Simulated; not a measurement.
## Single-point calculation of HfN

HfN (4 atoms in the cell), computed with DFT PBE, scalar-relativistic, plane waves, PAW, no spin polarisation.

The structure derives from an entry of the Crystallography Open Database. It belongs to a series of runs on one base structure; here: the reference on a denser mesh. Figures and captions count atoms from 1; the log counts them from 0 in places.

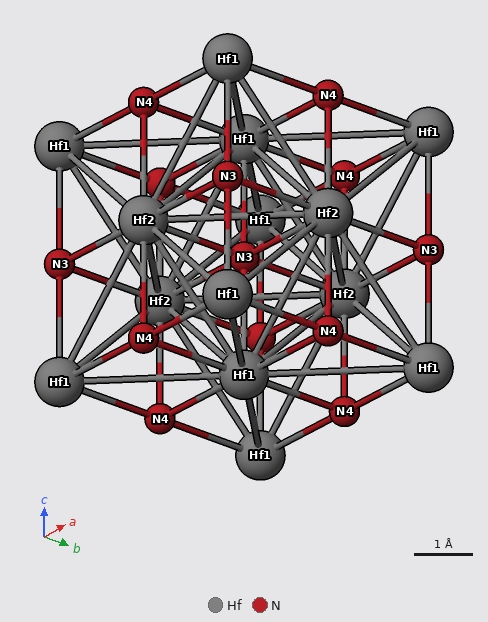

The structure (ball-and-stick view of the cell 2 times as large as that of the calculation, set on its symmetry axes, seen at an oblique angle; atoms are numbered from 1 in the order of the input).

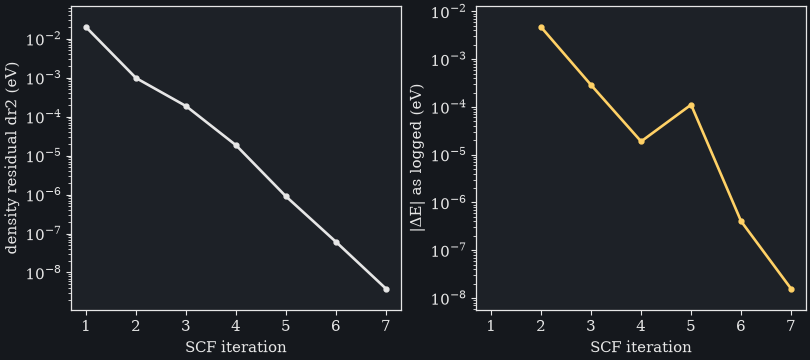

Convergence of the self-consistent field: density residual dr2 and size of the energy change against the SCF iteration. The residual falls at every step.

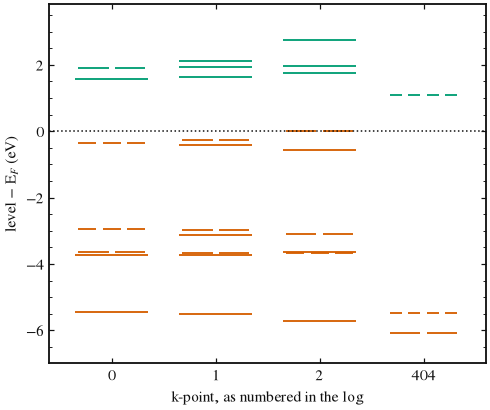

Kohn–Sham levels near the Fermi level (dotted) at the few k-points that the log prints; levels within 0.02 eV of each other stand side by side. The system is metallic on the full mesh.

These pictures come from the run below.

Input file
```yaml
crystal:
  lattice:
    - [3.2157737866, 0.0, 0.0]
    - [0.0, 3.2157737866, 0.0]
    - [0.0, 0.0, 4.5477909025]
  atoms:
    - { symbol: Hf, position: [0.0, 0.0, 0.0] }
    - { symbol: Hf, position: [0.5, 0.5, 0.5] }
    - { symbol: "N", position: [0.0, 0.0, 0.5] }
    - { symbol: "N", position: [0.5, 0.5, 0.0] }
basis:
  ecutwfc: 420
kpoints:
  mp_grid: { grid: [16, 16, 16] }
hamiltonian:
  xc: pbe
scf:
  occupations: { method: gaussian, width: 0.1 }
output:
  forces: true
  stress: true
  eigenvalues: true
```

Command:
```bash
dft run input.yaml --threads 2 --pin off --max-ram 5120MiB --backend cpu --events-out ev --progress --plain --runs-dir out
```

Log
```
Engine: dft, x86_64-unknown-linux-gnu
Pseudopotentials: kind: paw
Pseudopotential: Hf, paw, valence charge 26, recommended cutoff 420 eV (normal), Hf.paw
Pseudopotential: N, paw, valence charge 5, recommended cutoff 420 eV (normal), N.paw
Functional definition: PBE
  parameter kappa = 0.804
  parameter beta = 0.06672455060314922
  exchange = pbe_x(kappa = kappa, mu = beta*pi^2/3)
  correlation = pbe_c(beta = beta)
Crystal: 4 atoms, lattice volume = 47.030 Å³
Basis set: ecut = 420 eV, 919 PW (Γ), exchange–correlation on 48×48×64 points (8 copies of the dense FFT grid, shifted against one another)
Bands: 38, of which v1, the nominal top of the filled ones, is band 31 counted from 1 (30 counted from 0)
Symmetry: 32 space group operations
Space group: Fm-3m (ITA 225), of the structure as read, at distance tolerance 3.6e-5 Å
k-points: 405 of 4096
Non-local potential: Hf, projectors of the file, l = 0: 3, l = 1: 2, l = 2: 2, l = 3: 3
Non-local potential: N, projectors of the file, l = 0: 2, l = 1: 2, l = 2: 1
PAW form: soft (Blöchl's): semilocal exchange-correlation on the pseudo side does not see the compensation charge
PAW one-centre angular grid: Hf, 590 points (default); XC on 64 Gauss nodes
PAW one-centre angular grid: N, 110 points (default); XC on 64 Gauss nodes
Initial density: superposition of atomic densities (neutral atoms: chi_scale 0, normalization atom), corrected by the library's trained network
Initial wavefunctions: pseudopotential atomic-orbital guess
Functional: x = pbe(κ = 0.804, μ = 0.2195149727645171), c = pbe(β = 0.06672455060314922)
SCF iter   1: F=—  HF=-32217.385094 eV  |F-HF|=—  |Δ(HF+E_count)|=         —  Δρ=5.81e-3  dr2=1.97e-2  ethr=1.77e-3  ⟨swp⟩=4.8  Hψ=48206  notcnv=0  defer=30
preconditioner: auto → Kerker (q_TF=auto, 2.857 Å⁻¹)  [metal: Δε(μ)=0.004 eV  Ē_g=18.231 eV  σ=0.100 eV  W_gap=0.02  n_scr=20 (ndim 8)  ℏωp=41.2 eV  f_vac=0.000  D(μ)=1.23/eV (n_scr^D=6)]
SCF iter   2: F=—  HF=-32217.380438 eV  |F-HF|=—  |Δ(HF+E_count)|=   4.66e-3  Δρ=1.39e-3  dr2=9.75e-4  ethr=3.18e-5  ⟨swp⟩=2.0  Hψ=24231  notcnv=0  defer=77
SCF iter   3: F=—  HF=-32217.380152 eV  |F-HF|=—  |Δ(HF+E_count)|=   2.86e-4  Δρ=7.75e-4  dr2=1.86e-4  ethr=1.57e-6  ⟨swp⟩=2.5  Hψ=25246  notcnv=0  defer=77
SCF iter   4: F=—  HF=-32217.380133 eV  |F-HF|=—  |Δ(HF+E_count)|=   1.89e-5  Δρ=2.88e-4  dr2=1.84e-5  ethr=3.01e-7  ⟨swp⟩=2.0  Hψ=27302  notcnv=0  defer=77
SCF iter   5: F=—  HF=-32217.380022 eV  |F-HF|=—  |Δ(HF+E_count)|=   1.11e-4  Δρ=6.99e-5  dr2=8.95e-7  ethr=2.96e-8  ⟨swp⟩=2.9  Hψ=29099  notcnv=0  defer=77
SCF iter   6: F=—  HF=-32217.380022 eV  |F-HF|=—  |Δ(HF+E_count)|=   4.04e-7  Δρ=1.46e-5  dr2=6.10e-8  ethr=1.61e-10  ⟨swp⟩=9.4  Hψ=80870  notcnv=0
SCF iter   7: F=-32217.380021 eV  HF=-32217.380021 eV  |F-HF|=9.24e-9  |Δ(HF+E_count)|=   1.56e-8  Δρ=3.46e-6  dr2=3.84e-9  ethr=9.83e-11  ⟨swp⟩=4.7  Hψ=56691  notcnv=0
SCF 1 converged in 7 iterations: F = -32217.380021 eV  dr2 = 3.84e-9
  greatest PAW one-centre occupation: 0.998 electrons in one spin orbital (limit 2), on the Hf atom at site 1 (counted from 0), in its partial waves of l = 0
SCF converged after 7 iterations
Free energy (F): -32217.380021 eV
Harris-Foulkes:  -32217.380021 eV  (|F-HF|=9.24e-9)
Internal energy: -32217.373801 eV  (E = F + TS)
E sigma→0 (E₀):  -32217.376911 eV
Entropy (-TS):   -0.006220 eV (-1.555 meV/atom)
Fermi energy:    23.422066 eV
--- Per-component energies (eV) ---
  E_band       = 333.268001
  E_kinetic    = 1111.510552
  E_local      = -9550.808596  (includes V_loc(G=0)·N_el)
  E_nonlocal   = -2397.255845
  E_hartree    = 4524.303946
  E_xc         = -722.716796
  E_vxc        = -688.940612  (∫ρ·V_xc dr)
  E_paw        = -14108.865651  (= ΣΔE_a)
  E_vpaw       = 2810.155010  (= ΣTr[D̂ρ^β])
  E_aug_tail   = 0.000194  (compensation charges beyond the density's cutoff)
  E_ewald      = -11073.541604
  E_smearing   = -0.006220  (= −TS)
  E_closure    = 0.000000  (closes the sum)
  Σ components = -32217.380021   (vs F -32217.380021, Δ=0.00e0)
--- Forces (eV/Å), atoms counted from 1 ---
  atom   1  Hf     0.00000000    -0.00000000     0.00000000
  atom   2  Hf     0.00000000    -0.00000000     0.00000000
  atom   3  N      0.00000000     0.00000000     0.00000000
  atom   4  N      0.00000000     0.00000000     0.00000000
  max |Σ_I F_I| component: 8.13e-29 eV/Å
--- Stress (GPa, compression-positive) ---
       -0.026838      -0.000000       0.000000
        0.000000      -0.026838       0.000000
        0.000000       0.000000       0.067307
  P = ⅓ Tr σ = 0.0045 GPa (0.045 kbar)
--- Band table (eV; the first three rows and the last of 405) ---
  k-point 0: bands = ["-39.3852", "-39.3113", "-8.5378", "-8.0865", "-8.0865", "-7.7980", "-7.7980", "-7.7976", "6.0059", "7.0750", "10.6723", "10.6723", "10.6725", "10.7016", "10.7165", "10.7165", "10.7288", "10.7519", "10.7571", "10.7571", "10.7743", "10.7950", "10.7950", "10.7951", "17.9737", "19.6775", "19.7741", "19.7741", "20.4890", "20.4890", "20.4891", "23.0623", "23.0626", "23.0626", "24.9916", "25.3252", "25.3256", "27.3997"]
  k-point 1: bands = ["-39.3845", "-39.3120", "-8.5323", "-8.0838", "-8.0838", "-7.8066", "-7.8008", "-7.8008", "6.0342", "7.0855", "10.6730", "10.6730", "10.6734", "10.7022", "10.7167", "10.7167", "10.7295", "10.7534", "10.7569", "10.7569", "10.7735", "10.7944", "10.7945", "10.7945", "17.9046", "19.7002", "19.7661", "19.7661", "20.2788", "20.4413", "20.4413", "23.0099", "23.1587", "23.1587", "25.0625", "25.3416", "25.5357", "27.3748"]
  k-point 2: bands = ["-39.3824", "-39.3141", "-8.5159", "-8.0756", "-8.0756", "-7.8332", "-7.8091", "-7.8091", "6.1168", "7.1145", "10.6751", "10.6751", "10.6765", "10.7040", "10.7171", "10.7171", "10.7313", "10.7566", "10.7566", "10.7574", "10.7711", "10.7925", "10.7928", "10.7928", "17.7129", "19.7436", "19.7436", "19.7587", "19.7681", "20.3190", "20.3190", "22.8595", "23.4250", "23.4250", "25.1612", "25.3905", "26.1658", "27.3016"]
  k-point 404: bands = ["-39.3112", "-39.3112", "-8.3160", "-8.3160", "-8.3160", "-8.3160", "-8.1195", "-8.1195", "7.6158", "7.6158", "10.7200", "10.7200", "10.7300", "10.7300", "10.7300", "10.7300", "10.7514", "10.7514", "10.7514", "10.7514", "10.7741", "10.7741", "10.8151", "10.8151", "17.3537", "17.3537", "17.9539", "17.9539", "17.9539", "17.9539", "24.5197", "24.5197", "24.5197", "24.5197", "28.7432", "28.7432", "28.7914", "28.7914"]
```

Results in brief

- outcome: converged
- space group (tolerance 0.01 Å): Fm-3m (225)
- electrons treated: 62
- free energy: −32217.3800 eV
- Fermi energy: 23.422 eV
- gap on the k-point mesh: none (metallic)
- pressure: 0.00 GPa
- largest force (length of the vector): under 0.001 eV/Å
- hardware: 2 threads of AMD EPYC (Zen 5), 32 GiB of memory available, shared host
- wall time: 6.2 s (CPU time 12 s)
- peak memory: 0.8 GiB

Remarks

Spin–orbit coupling is left out, which matters for Hf.
